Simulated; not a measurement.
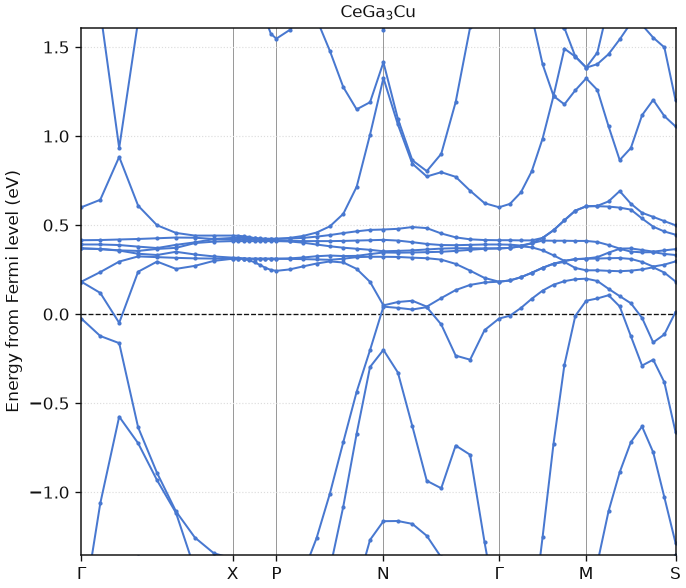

Band structure of CeGa3Cu, space group I4mm, 5 atoms in the cell, a database entry, rescaled. Level of theory: DFT with PBE, PAW plane waves, no spin polarisation, 5×5×4 k mesh. Energies are counted from the Fermi level. The path runs straight from each named point to the next.

A metal: bands cross the Fermi level along this path. The last band that the electron count would fill rises to 0.20 eV above the Fermi level at M, leaving holes there, and the next band dips to 0.05 eV below it between Γ and X, holding electrons: an overlap of 0.25 eV. 5 bands within 1.5 eV of the Fermi level are narrower than 0.3 eV along the path; they lie between 0.2 and 0.7 eV and signal localised states.

The atoms aren't at rest in this cell (largest force 0.9 eV/Å), so the relaxed material can differ.

The run behind this (5 atoms in its input) needed 95 s on one thread (processor not recorded). The program was a development build.
